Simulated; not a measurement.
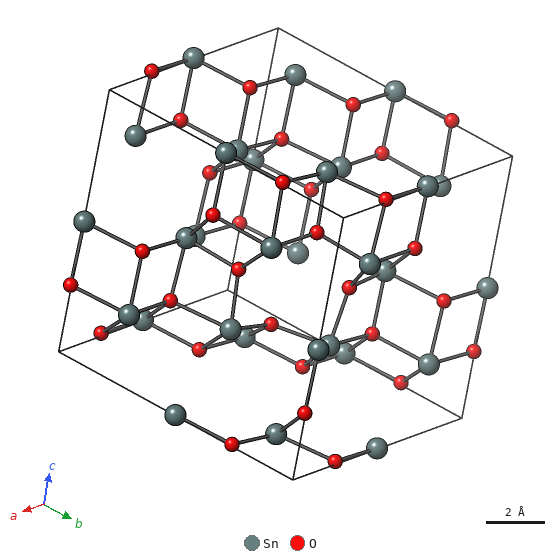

Ball-and-stick drawing of the structure, looking from a general direction. The lines enclose the supercell; boundary atoms appear with their images. The host is SnO, in a cell of 32 sites, and the cell is neutral.

What imperfection does the supercell contain?

Answer. A tin vacancy. Around the empty site lie four O at about 2.5 Å.

Results below were computed with DFT PBE, scalar-relativistic, plane waves, PAW; the settings were a kinetic-energy cutoff of 420 eV, the zone sampled with 3×3×3 points, Gaussian smearing of 0.02 eV, collinear spins.

Is there a net moment in the defective cell?

Answer. No net moment.

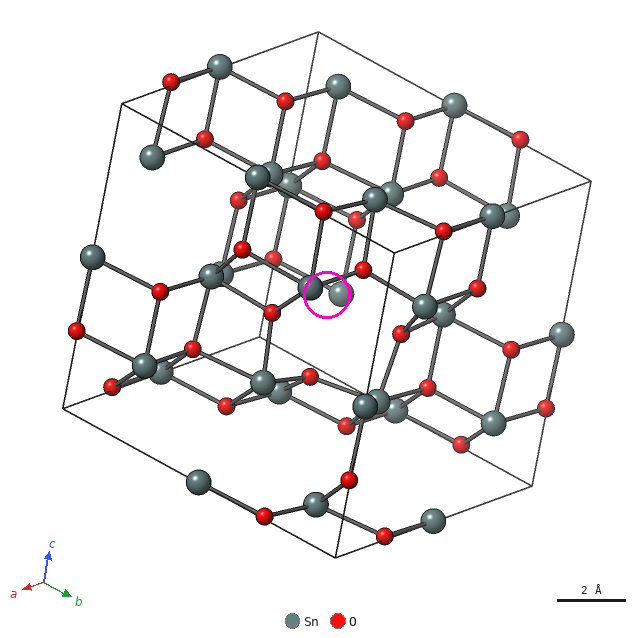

The same cell with a ring at the defect's site.

The atoms were relaxed in the host's cell with DFT PBE, scalar-relativistic, plane waves, PAW.

The PBE relaxation behind this (31 atoms in its input) took 3.9 min of wall time on 4 threads of Intel Xeon at 2.5 GHz (Skylake/Cascade Lake), with a peak memory of 2.8 GiB. The machine was shared, so the time is rough. The program was a development build.
